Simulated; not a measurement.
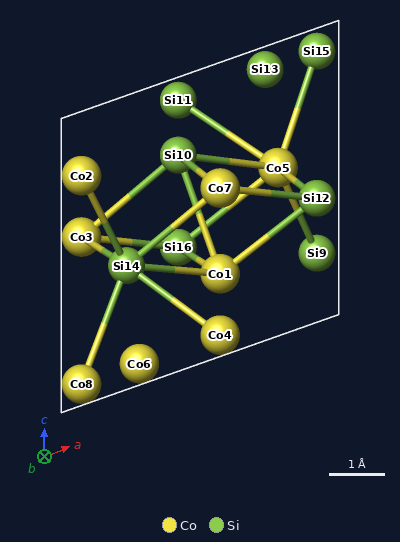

The structure as given in the input (ball-and-stick view of the cell of the calculation, along the b axis; atoms are numbered from 1 in the order of the input). An atom can appear more than once, as a periodic image.

**Geometry relaxation of CoSi (part 1 of 2)**

- system: CoSi (P2₁3, 16 atoms in the cell)
- method: DFT PBEsol, scalar-relativistic, plane waves, PAW, spin-polarised

The structure derives from an entry of the Crystallography Open Database. It belongs to a series of runs on one base structure; here: 0 of 8 Co sites taken by Ni, cell and atoms relaxed. Figures and captions count atoms from 1; the log counts them from 0 in places.

**The input**
```yaml
crystal:
  lattice:
    - [-4.3858255225, 4.3858255225, 0.0]
    - [0.0, 4.3858255225, -4.3858255225]
    - [-4.3858255225, 0.0, -4.3858255225]
  atoms:
    - { symbol: Co, position: [0.5728223372, 0.5728223372, 0.2815329885], spin: 3.0 }
    - { symbol: Co, position: [0.0728223372, 0.0728223372, 0.7815329885], spin: 3.0 }
    - { symbol: Co, position: [0.0728223372, 0.7815329885, 0.5728223372], spin: 3.0 }
    - { symbol: Co, position: [0.5728223372, 0.2815329885, 0.0728223372], spin: 3.0 }
    - { symbol: Co, position: [0.7815329885, 0.5728223372, 0.5728223372], spin: 3.0 }
    - { symbol: Co, position: [0.2815329885, 0.0728223372, 0.0728223372], spin: 3.0 }
    - { symbol: Co, position: [0.5728223372, 0.0728223372, 0.5728223372], spin: 3.0 }
    - { symbol: Co, position: [0.0728223372, 0.5728223372, 0.0728223372], spin: 3.0 }
    - { symbol: Si, position: [0.9216644248, 0.9216644248, 0.2350067256] }
    - { symbol: Si, position: [0.4216644248, 0.4216644248, 0.7350067256] }
    - { symbol: Si, position: [0.4216644248, 0.7350067256, 0.9216644248] }
    - { symbol: Si, position: [0.9216644248, 0.2350067256, 0.4216644248] }
    - { symbol: Si, position: [0.7350067256, 0.9216644248, 0.9216644248] }
    - { symbol: Si, position: [0.2350067256, 0.4216644248, 0.4216644248] }
    - { symbol: Si, position: [0.9216644248, 0.4216644248, 0.9216644248] }
    - { symbol: Si, position: [0.4216644248, 0.9216644248, 0.4216644248] }
basis:
  ecutwfc: 420
kpoints:
  mp_grid: { grid: [8, 8, 8] }
hamiltonian:
  xc: pbesol
scf:
  occupations: { method: gaussian, width: 0.1 }
output:
  forces: true
  stress: true
  eigenvalues: true
  populations: true
magnetization:
  spin_polarized: true
relax:
  adjacent_minimum: "off"
  f_tol: 0.015
  max_steps: 60
  cell: { stress_tol: 0.15 }
```

Hardware: 2 threads of Intel Xeon @ 2.50GHz (Skylake/Cascade Lake), 189 GiB of memory available, shared host.

Command:
```bash
dft run input.yaml --threads 2 --pin off --max-ram 5120MiB --backend cpu --events-out ev --progress --plain --runs-dir out
```

**What the program printed**
```
Engine: dft, x86_64-unknown-linux-gnu
Pseudopotentials: kind: paw
Pseudopotential: Co, paw, valence charge 17, recommended cutoff 420 eV (normal), Co.paw
Pseudopotential: Si, paw, valence charge 4, recommended cutoff 420 eV (normal), Si.paw
Functional definition: PBEsol
  exchange = pbesol_x
  correlation = pbesol_c
Crystal: 16 atoms, lattice volume = 168.727 Å³
Basis set: ecut = 420 eV, 3287 PW (Γ), exchange–correlation on 90×90×90 points (8 copies of the dense FFT grid, shifted against one another)
Bands: 116, of which v1, the nominal top of the filled ones, is band 84 counted from 1 (83 counted from 0)
Symmetry: 24 space group operations
Space group: P213 (ITA 198), of the structure as read, at distance tolerance 5.5e-5 Å
Magnetic group: BNS 198.9 (UNI 1511), of the structure as read, at distance tolerance 5.5e-5 Å
k-points: 35 of 512 (time reversal used)
Non-local potential: Co, projectors of the file, l = 0: 3, l = 1: 2, l = 2: 3, l = 3: 1
Non-local potential: Si, projectors of the file, l = 0: 2, l = 1: 2, l = 2: 2
PAW form: soft (Blöchl's): semilocal exchange-correlation on the pseudo side does not see the compensation charge
PAW frozen core: Co, regenerated for the run's functional, and the local potential with it (the file was generated under x = pbe(κ = 0.804, μ = 0.2195149727645171), c = pbe(β = 0.06672455060314922))
PAW frozen core: Si, regenerated for the run's functional, and the local potential with it (the file was generated under x = pbe(κ = 0.804, μ = 0.2195149727645171), c = pbe(β = 0.06672455060314922))
PAW one-centre angular grid: Co, 590 points (default); XC on 64 Gauss nodes
PAW one-centre angular grid: Si, 110 points (default); XC on 64 Gauss nodes
Initial density: superposition of atomic densities (chi_scale 0.1, normalization cell)
Starting moments: Σ|m| = 24 μB on 8 of 16 sites
Initial wavefunctions: pseudopotential atomic-orbital guess
Functional: x = pbesol(κ = 0.804, μ = 0.12345679012345678), c = pbesol(β = 0.046)
SCF iter   1: F=—  HF=-45705.043719 eV  |F-HF|=—  |Δ(HF+E_count)|=         —  Δρ=1.43e-1 (↑1.43e-1 ↓4.20e-2)  dr2=1.80e1  dr2_m=1.05e1  M=13.340 μB ∫|m|=16.923 μB  β_m=0.30  ethr=3.10e-3  ⟨swp⟩=6.1  Hψ=31486  notcnv=0  defer=138
Mixer restart at iter 1: flushing history
preconditioner: auto → Kerker (q_TF=auto, 2.726 Å⁻¹)  [metal: Δε(μ)=0.002 eV  Ē_g=9.219 eV  σ=0.100 eV  W_gap=0.01  n_scr=58 (ndim 8)  ℏωp=29.2 eV  f_vac=0.000  D(μ)=14.09/eV (n_scr^D=168)]
spin=Collinear: Kerker preconditioning applied to the charge; magnetization (m = ρ↑ − ρ↓) channel mixes plain (no charge-response kernel on spin).
SCF iter   2: F=—  HF=-45700.809708 eV  |F-HF|=—  |Δ(HF+E_count)|=    4.23e0  Δρ=8.79e-2 (↑8.55e-2 ↓8.79e-2)  dr2=1.20e0  dr2_m=1.13e1  M=10.919 μB ∫|m|=15.021 μB  β_m=0.51  ethr=3.10e-3  ⟨swp⟩=2.3  Hψ=14052  notcnv=0  defer=1191
SCF iter   3: F=—  HF=-45712.124054 eV  |F-HF|=—  |Δ(HF+E_count)|=    1.13e1  Δρ=1.00e-1 (↑6.44e-2 ↓1.00e-1)  dr2=3.17e0  dr2_m=1.02e1  M=8.198 μB ∫|m|=12.321 μB  β_m=0.16  ethr=7.15e-4  ⟨swp⟩=2.0  Hψ=11803  notcnv=0  defer=1191
SCF iter   4: F=—  HF=-45717.786517 eV  |F-HF|=—  |Δ(HF+E_count)|=    5.66e0  Δρ=6.94e-2 (↑6.54e-2 ↓6.94e-2)  dr2=1.04e0  dr2_m=6.86e0  M=7.642 μB ∫|m|=11.107 μB  β_m=0.41  ethr=7.15e-4  ⟨swp⟩=2.0  Hψ=12007  notcnv=0  defer=1191
SCF iter   5: F=—  HF=-45724.456505 eV  |F-HF|=—  |Δ(HF+E_count)|=    6.67e0  Δρ=4.20e-2 (↑4.20e-2 ↓2.77e-2)  dr2=3.90e-1  dr2_m=1.81e0  M=5.232 μB ∫|m|=7.359 μB  β_m=0.87  ethr=6.17e-4  ⟨swp⟩=2.5  Hψ=14258  notcnv=0  defer=1219
SCF iter   6: F=—  HF=-45727.017978 eV  |F-HF|=—  |Δ(HF+E_count)|=    2.56e0  Δρ=3.58e-2 (↑3.58e-2 ↓2.95e-2)  dr2=3.96e0  dr2_m=3.11e-1  M=0.244 μB ∫|m|=0.783 μB  β_m=0.93  ethr=2.32e-4  ⟨swp⟩=3.2  Hψ=17329  notcnv=0  defer=1208
SCF iter   7: F=—  HF=-45727.379355 eV  |F-HF|=—  |Δ(HF+E_count)|=         —  Δρ=4.38e-2 (↑3.95e-2 ↓4.38e-2)  dr2=2.13e-1  dr2_m=2.66e0  M=-0.085 μB ∫|m|=0.356 μB  β_m=1.00  ethr=2.32e-4  ⟨swp⟩=2.0  Hψ=16299  notcnv=0  defer=1209
Mixer restart at iter 7: flushing history
SCF iter   8: F=—  HF=-45727.573295 eV  |F-HF|=—  |Δ(HF+E_count)|=   1.94e-1  Δρ=1.01e-2 (↑4.88e-3 ↓1.01e-2)  dr2=4.57e-1  dr2_m=1.37e-2  M=-0.015 μB ∫|m|=0.099 μB  β_m=0.93  ethr=2.98e-5  ⟨swp⟩=2.0  Hψ=13873  notcnv=0  defer=1209
SCF iter   9: F=—  HF=-45727.612916 eV  |F-HF|=—  |Δ(HF+E_count)|=   3.96e-2  Δρ=1.04e-2 (↑1.04e-2 ↓8.77e-3)  dr2=2.48e-1  dr2_m=1.20e-3  M=-0.004 μB ∫|m|=0.031 μB  β_m=0.70  ethr=2.98e-5  ⟨swp⟩=2.1  Hψ=15697  notcnv=0  defer=1210
SCF iter  10: F=—  HF=-45727.564646 eV  |F-HF|=—  |Δ(HF+E_count)|=   4.83e-2  Δρ=3.47e-3 (↑2.06e-3 ↓3.47e-3)  dr2=6.13e-2  dr2_m=9.28e-4  M=-0.004 μB ∫|m|=0.028 μB  β_m=0.69  ethr=2.98e-5  ⟨swp⟩=2.0  Hψ=15658  notcnv=0  defer=1212
SCF iter  11: F=—  HF=-45727.553375 eV  |F-HF|=—  |Δ(HF+E_count)|=   1.13e-2  Δρ=1.93e-3 (↑1.93e-3 ↓1.46e-3)  dr2=9.24e-3  dr2_m=9.31e-5  M=-0.001 μB ∫|m|=0.009 μB  β_m=0.84  ethr=2.98e-5  ⟨swp⟩=2.0  Hψ=11156  notcnv=0  defer=1213
SCF iter  12: F=—  HF=-45727.553981 eV  |F-HF|=—  |Δ(HF+E_count)|=   6.06e-4  Δρ=3.47e-4 (↑3.47e-4 ↓2.77e-4)  dr2=5.24e-4  dr2_m=8.51e-6  M=-0.000 μB ∫|m|=0.003 μB  β_m=0.81  ethr=5.50e-6  ⟨swp⟩=2.2  Hψ=11040  notcnv=0  defer=1213
SCF iter  13: F=—  HF=-45727.554015 eV  |F-HF|=—  |Δ(HF+E_count)|=   3.46e-5  Δρ=1.60e-4 (↑1.60e-4 ↓1.15e-4)  dr2=7.14e-5  dr2_m=1.50e-6  M=-0.000 μB ∫|m|=0.001 μB  β_m=0.91  ethr=3.12e-7  ⟨swp⟩=2.0  Hψ=14014  notcnv=0  defer=1213
SCF iter  14: F=—  HF=-45727.554029 eV  |F-HF|=—  |Δ(HF+E_count)|=   1.39e-5  Δρ=5.17e-5 (↑5.17e-5 ↓4.11e-5)  dr2=5.83e-6  dr2_m=5.90e-8  M=-0.000 μB ∫|m|=0.000 μB  β_m=0.94  ethr=4.25e-8  ⟨swp⟩=2.0  Hψ=14014  notcnv=0  defer=1213
SCF iter  15: F=—  HF=-45727.554030 eV  |F-HF|=—  |Δ(HF+E_count)|=   5.37e-7  Δρ=3.49e-6 (↑3.00e-6 ↓3.49e-6)  dr2=1.16e-7  dr2_m=9.75e-10  M=-0.000 μB ∫|m|=0.000 μB  β_m=0.97  ethr=3.47e-9  ⟨swp⟩=2.0  Hψ=14014  notcnv=0  defer=1213
SCF iter  16: F=-45727.554030 eV  HF=-45727.554030 eV  |F-HF|=2.51e-8  |Δ(HF+E_count)|=   2.98e-8  Δρ=2.20e-6 (↑2.10e-6 ↓2.20e-6)  dr2=2.97e-8  dr2_m=4.34e-12  M=-0.000 μB ∫|m|=0.000 μB  ethr=5.95e-11  ⟨swp⟩=8.6  Hψ=38722  notcnv=0
WARN: the starting moments were not kept: the SCF closed with an absolute magnetisation of 5.4e-6 μB, where they sum to 24 μB in size (8 sites). That is at most 0.1 of that sum. Measured as dr2_m measures the in/out step, that magnetisation stands 3.4e-12 eV from none, at or under the dr2_threshold of 1.0e-7 eV: it is no larger than a step whose dr2_m would equal this threshold. The system may hold no moment; this SCF shows only that its start led to no more than that. To try another start: raise the starting moments (crystal.atoms[].spin, magnetization.per_species, magnetization.initial_magnetization, or on a non-collinear deck that types none of these the spinor_matrix: blocks that start its atoms; where the total moment is fixed, keep their sum and leave initial_magnetization as it is; typed ones take the place of any that the run laid by itself, positive ones on a crystal's lanthanoids without a Hubbard term where scf.initial_density.shell_occupations: [] is typed) or, if the notice of its spin-set hold's release reads "site moments contracting" or "site moments show no strong build", lengthen the hold (scf.mixing.spin_hold: { on: { confirm: 4 } }). Each may lead to a state that holds a moment. A second SCF, from the converged charge density, with the starting moments and any scf.initial_density.shell_occupations laid on it anew, would have followed, and was not run: the deck does not ask for one (magnetization.retry_lost_moments is false, the default). To let it run, set magnetization.retry_lost_moments: true and run the deck again, where that key's refused combinations let it; where memory then withholds it, that run's warning says so.
SCF 1 converged in 16 iterations: F = -45727.554030 eV  dr2 = 2.97e-8
  greatest PAW one-centre occupation: 1.001 electrons in one spin orbital (limit 2), on the Co atom at site 5 (counted from 0), in its partial waves of l = 1
relax step   1: F+E_penalty+E_count = -45727.55402974 eV  Δ(F+E_penalty+E_count) = +0.000e0 eV  max|allowed force component| = 2.676e-3 eV/Å  Δτ_max = 0.0000 Å  P = -0.032 GPa  Ω = 168.727 Å³  (16 SCF iters, dr2 threshold 1.00e-7 eV, accepted)
Initial density: handed on by an earlier stage of this run
Starting moments: Σ|m| = 24 μB on 8 of 16 sites; this step starts from the density that it was given
Initial wavefunctions: pseudopotential atomic-orbital guess (no wavefunctions were taken with the density)
iter 1 solved again at ethr=1.43e-7 eV; its pass at ethr=3.10e-3 eV (dr2=2.41e-4 eV) is discarded
SCF iter   1: F=—  HF=-45727.553822 eV  |F-HF|=—  |Δ(HF+E_count)|=         —  Δρ=9.56e-7 (↑8.29e-7 ↓9.56e-7)  dr2=6.37e-9  dr2_m=6.99e-12  M=-0.000 μB ∫|m|=0.000 μB  β_m=0.65  ethr=1.43e-7  ⟨swp⟩=3.1  Hψ=54440  notcnv=0
eigensolver tolerance schedule: the retry pair's looser diagonalisation over-reported the residual by 37758.85 of it (diagonalisation noise at an unbounded share of the residual, at the tolerance the schedule requests for it); recorded, not acted on — ethr = c·dr2/N_el stays at c = 1.0e-1
preconditioner: auto → Resta (q_TF=auto, 2.726 Å⁻¹)  ε∞=11.6  [insulator: Δε(μ)=0.145 eV  Ē_g=8.974 eV  σ=0.100 eV  W_gap=0.53  n_scr=58 (ndim 8)  ℏωp=29.2 eV  f_vac=0.000  D(μ)=2.54/eV (n_scr^D=14)  ε∞_Penn≈11.6]
spin=Collinear: Resta preconditioning applied to the charge; magnetization (m = ρ↑ − ρ↓) channel mixes plain (no charge-response kernel on spin).
SCF iter   2: F=—  HF=-45727.554030 eV  |F-HF|=—  |Δ(HF+E_count)|=   2.08e-4  Δρ=4.44e-7 (↑4.44e-7 ↓4.17e-7)  dr2=7.05e-10  dr2_m=2.35e-12  M=-0.000 μB ∫|m|=0.000 μB  β_m=0.51  ethr=3.79e-12  ⟨swp⟩=3.1  Hψ=19522  notcnv=0
SCF iter   3: F=-45727.554030 eV  HF=-45727.554030 eV  |F-HF|=6.40e-10  |Δ(HF+E_count)|=  3.57e-10  Δρ=2.85e-7 (↑2.56e-7 ↓2.85e-7)  dr2=7.29e-10  dr2_m=5.21e-13  M=-0.000 μB ∫|m|=0.000 μB  ethr=1.00e-12  ⟨swp⟩=4.2  Hψ=26732  notcnv=0
the starting moments were not kept: the SCF closed with an absolute magnetisation of 1.7e-6 μB, where they sum to 24 μB in size (8 sites). That is at most 0.1 of that sum. Measured as dr2_m measures the in/out step, that magnetisation stands 3.7e-13 eV from none, at or under the dr2_threshold of 1.4e-9 eV: it is no larger than a step whose dr2_m would equal this threshold.
SCF 2 converged in 3 iterations: F = -45727.554030 eV  dr2 = 7.29e-10
  greatest PAW one-centre occupation: 1.001 electrons in one spin orbital (limit 2), on the Co atom at site 3 (counted from 0), in its partial waves of l = 1
relax step   2: F+E_penalty+E_count = -45727.55402976 eV  Δ(F+E_penalty+E_count) = -2.050e-8 eV  max|allowed force component| = 2.680e-3 eV/Å  Δτ_max = 0.0000 Å  P = -0.032 GPa  Ω = 168.727 Å³  stress off target by 3.15e-2 GPa  SCF on the basis re-selected at this cell (its energy is not comparable with the rows above)  (3 SCF iters)
```

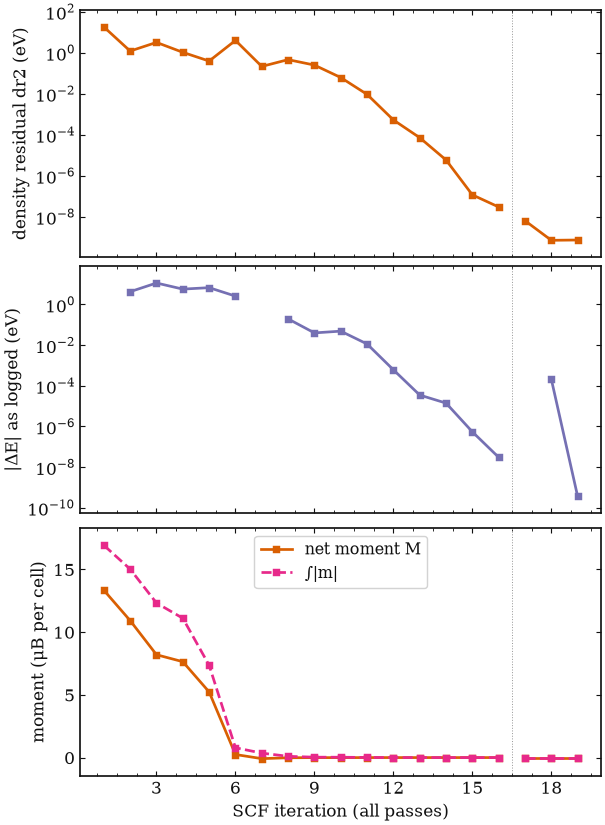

Convergence of the self-consistent field: density residual dr2, size of the energy change and magnetic moment against the SCF iteration. The dotted lines part the SCF passes of the relaxation: geometry steps, rejected trials and re-solves on a re-selected basis. The passes take 16 and 3 iterations. The net moment goes from 13.3 to 0.0 μB per cell, and ∫|m| falls to zero.

```
basis re-selected at this cell: Δ(F+E_penalty+E_count) = -2.050e-8 eV, ΔP = +0.000 GPa vs the last step (what re-selecting the basis moved, of the pressure what is left beyond the Pulay correction that the steps carried, after the strain that the cell walked since its last selection, with what the two solves' SCF thresholds leave and, on support functions, any second-order correction that the steps lacked; it is no measure of the basis error at this ecutwfc). This SCF's stress stands 3.15e-2 GPa from its target on what of the cell is left free (relax.cell.stress_tol is 1.50e-1 GPa) and its largest allowed force component is 2.68e-3 eV/Å (relax.f_tol is 1.50e-2 eV/Å): within both
SCF converged after 3 iterations
Magnetization: -0.0000 μB (84.0000 up, 84.0000 down)
Absolute magnetization: 0.0000 μB (∫|ρ↑−ρ↓|, with the PAW one-centre terms)
Spin contamination: 0.0000 ħ² per cell (⟨S²⟩ above its minimum at these occupations)
Per-site moments (μB) at R_I (Å): [(-1.2794320336498516e-7, 0.9473202299462188), (-1.2794320347663589e-7, 0.9473202299462185), (-1.279432032611469e-7, 0.947320229946218), (-1.2794320336504737e-7, 0.9473202299462182), (-1.2794320332646388e-7, 0.9473202299462179), (-1.279432034999751e-7, 0.947320229946218), (-1.2794320343277567e-7, 0.9473202299462185), (-1.2794320331582994e-7, 0.9473202299462185), (3.517548759611529e-8, 0.9473202299462185), (3.517548777511493e-8, 0.9473202299462188), (3.5175487791292735e-8, 0.9473202299462182), (3.517548741945806e-8, 0.947320229946218), (3.517548731058938e-8, 0.947320229946218), (3.5175487940410755e-8, 0.9473202299462179), (3.5175487752850575e-8, 0.9473202299462185), (3.517548756221607e-8, 0.9473202299462185)]
Free energy (F): -45727.554030 eV
Harris-Foulkes:  -45727.554030 eV  (|F-HF|=6.40e-10)
Internal energy: -45727.541334 eV  (E = F + TS)
E sigma→0 (E₀):  -45727.547682 eV
Entropy (-TS):   -0.012696 eV (-0.794 meV/atom)
Fermi energy:    17.192123 eV
--- Per-component energies (eV) ---
  E_band       = -1811.759238
  E_kinetic    = 4037.449004
  E_local      = -28112.656451  (includes V_loc(G=0)·N_el)
  E_nonlocal   = 3859.187681
  E_hartree    = 12204.332963
  E_xc         = -1732.271830
  E_vxc        = -2054.526620  (∫ρ·V_xc dr)
  E_paw        = -15869.207862  (= ΣΔE_a)
  E_vpaw       = -3949.884198  (= ΣTr[D̂ρ^β])
  E_aug_tail   = 0.000388  (compensation charges beyond the density's cutoff)
  E_ewald      = -20116.135067
  E_core_change = 1.759839  (= ΣΔE_core)
  E_smearing   = -0.012696  (= −TS)
  E_closure    = -0.000000  (closes the sum)
  Σ components = -45727.554030   (vs F -45727.554030, Δ=0.00e0)
--- Forces (eV/Å), atoms counted from 1 ---
  atom   1  Co     0.00009089     0.00009089     0.00009089
  atom   2  Co     0.00009089     0.00009089     0.00009089
  atom   3  Co    -0.00009089    -0.00009089     0.00009089
  atom   4  Co    -0.00009089    -0.00009089     0.00009089
  atom   5  Co     0.00009089    -0.00009089    -0.00009089
  atom   6  Co     0.00009089    -0.00009089    -0.00009089
  atom   7  Co    -0.00009089     0.00009089    -0.00009089
  atom   8  Co    -0.00009089     0.00009089    -0.00009089
  atom   9  Si    -0.00267961    -0.00267961    -0.00267961
  atom  10  Si    -0.00267961    -0.00267961    -0.00267961
  atom  11  Si     0.00267961     0.00267961    -0.00267961
  atom  12  Si     0.00267961     0.00267961    -0.00267961
  atom  13  Si    -0.00267961     0.00267961     0.00267961
  atom  14  Si    -0.00267961     0.00267961     0.00267961
  atom  15  Si     0.00267961    -0.00267961     0.00267961
  atom  16  Si     0.00267961    -0.00267961     0.00267961
  max |Σ_I F_I| component: 6.55e-17 eV/Å
--- Stress (GPa, compression-positive) ---
       -0.031514      -0.000000       0.000000
       -0.000000      -0.031514       0.000000
        0.000000       0.000000      -0.031514
  P = ⅓ Tr σ = -0.0315 GPa (-0.315 kbar)
```

Timing: the PBEsol cell relaxation behind this (16 atoms in its input) took 6 min of wall time on 2 threads of Intel Xeon at 2.5 GHz (Skylake/Cascade Lake). The machine was shared, and the program was a development build.
